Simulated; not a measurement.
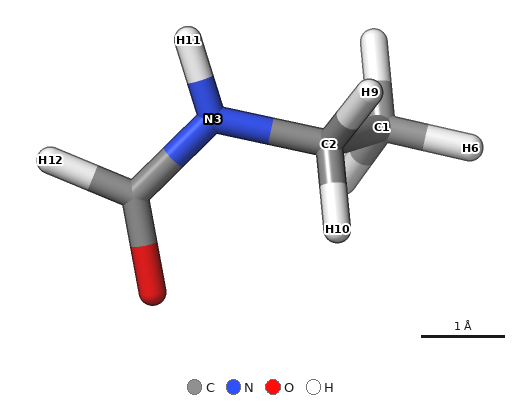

**Figure 1.** The structure as given in the input (stick view, seen at a tilt; atoms are numbered from 1 in the order of the input).

## Single-point calculation, with input and output: C₃H₇NO

System: C₃H₇NO, SMILES CCNC=O.
Method: RKS SPW92/aug-cc-pVTZ.

The geometry comes from this level: PBE0-D4/def2-TZVP. Figures and captions count atoms from 1; the log counts them from 0 in places.

## Output
```
Functional definition: SPW92
  name "SPW92"
  cite "Dirac, Proc. Camb. Phil. Soc. 26, 376 (1930) doi:10.1017/S0305004100016108"
  cite "Slater, Phys. Rev. 81, 385 (1951) doi:10.1103/PhysRev.81.385"
  cite "Perdew & Wang, Phys. Rev. B 45, 13244 (1992) doi:10.1103/PhysRevB.45.13244"
  exchange = slater_x
  correlation = pw_c
1463 factors; their error is unknown
mean field evaluation 1: about -6690.3099 eV, gradient 9.2e1 eV
mean field evaluation 2: about -6626.1675 eV, gradient 1.9e2 eV
mean field evaluation 4: about -6706.0832 eV, gradient 3.6e1 eV
mean field evaluation 8: about -6708.3430 eV, gradient 3.1e-1 eV
mean field evaluation 16: about -6708.3008 eV, gradient 6.9e-3 eV
mean field -6708.30075832 eV, -246.5255058185 hartree, gradient 1.4e-5 eV, S^2 0.000000; 0 other end points of the search recorded, 0 dependent functions left out
the calculation of the forces begins
reference -6708.30082134 eV, -246.5255081346 hartree; 20, 20 occupied and 371, 371 virtual orbitals, 1463 factors
Total energy: -6708.30082134 eV, -246.5255081346 hartree
Atom 0 at    -0.956890     0.368180     1.132683 Å, force     0.482469    -0.060827    -0.179919 eV/Å
Atom 1 at     0.464102     0.261105     0.608422 Å, force    -0.437535    -0.337606    -0.176662 eV/Å
Atom 2 at     0.599268    -0.686024    -0.476738 Å, force    -0.128495     0.670480     0.072977 eV/Å
Atom 3 at     0.460278    -0.329783    -1.771050 Å, force     0.044518    -0.171662     0.346820 eV/Å
Atom 4 at     0.264160     0.797066    -2.165351 Å, force    -0.073491     0.488915    -0.053483 eV/Å
Atom 5 at    -1.009780     1.094490     1.947100 Å, force    -0.014227     0.183899     0.201603 eV/Å
Atom 6 at    -1.630021     0.695120     0.338345 Å, force    -0.168871     0.090557    -0.229843 eV/Å
Atom 7 at    -1.313139    -0.592527     1.513115 Å, force    -0.083015    -0.243222     0.093194 eV/Å
Atom 8 at     1.151139    -0.032492     1.406310 Å, force     0.184441    -0.077374     0.210689 eV/Å
Atom 9 at     0.795737     1.227370     0.225338 Å, force     0.091158     0.304508    -0.180936 eV/Å
Atom 10 at     0.694034    -1.664926    -0.267304 Å, force     0.066102    -0.540230     0.106393 eV/Å
Atom 11 at     0.558012    -1.192880    -2.456971 Å, force     0.036946    -0.307439    -0.210834 eV/Å
Dipole moment:     0.069067    -0.560052     0.571783 e Å
```

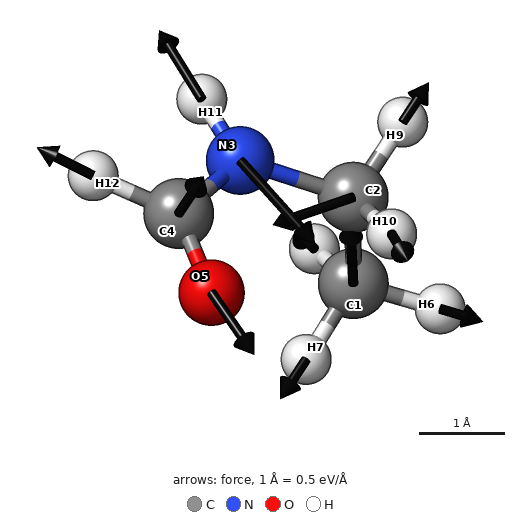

**Figure 2.** Forces on the atoms as black arrows (ball-and-stick view, seen at a tilt; atoms are numbered from 1 in the order of the input). The largest act on N3 (0.69 eV/Å); C2 (0.58 eV/Å); H11 (0.55 eV/Å); C1 (0.52 eV/Å), among others. The geometry is not a stationary point of this energy.

This output came from the following input.

## Input file
```yaml
crystal:
  periodic: [false, false, false]
  atoms:
    - {symbol: C, position_ang: [-0.956890, 0.368180, 1.132683]}
    - {symbol: C, position_ang: [0.464102, 0.261105, 0.608422]}
    - {symbol: N, position_ang: [0.599268, -0.686024, -0.476738]}
    - {symbol: C, position_ang: [0.460278, -0.329783, -1.771050]}
    - {symbol: O, position_ang: [0.264160, 0.797066, -2.165351]}
    - {symbol: H, position_ang: [-1.009780, 1.094490, 1.947100]}
    - {symbol: H, position_ang: [-1.630021, 0.695120, 0.338345]}
    - {symbol: H, position_ang: [-1.313139, -0.592527, 1.513115]}
    - {symbol: H, position_ang: [1.151139, -0.032492, 1.406310]}
    - {symbol: H, position_ang: [0.795737, 1.227370, 0.225338]}
    - {symbol: H, position_ang: [0.694034, -1.664926, -0.267304]}
    - {symbol: H, position_ang: [0.558012, -1.192880, -2.456971]}
basis:
  gaussian: {orbitals: aug-cc-pVTZ}
hamiltonian: {xc: {name: SPW92}}
output: {forces: true}
```

Command:
```bash
dft run in.yaml --threads 4 --pin off --events-out ev --progress --plain --max-ram 10444MiB
```

## Summary

| quantity | value |
| --- | --- |
| outcome | converged |
| total energy | −6708.3008 eV |
| SCF solution under orbital rotations | stable |
| largest force (length of the vector) | 0.687 eV/Å |
| dipole moment | 3.86 D |
| hardware | 4 threads of Arm Neoverse V2, 23 GiB of memory available, shared host |
| wall time | 2.8 s (CPU time 9.9 s) |
| peak memory | 0.65 GiB |
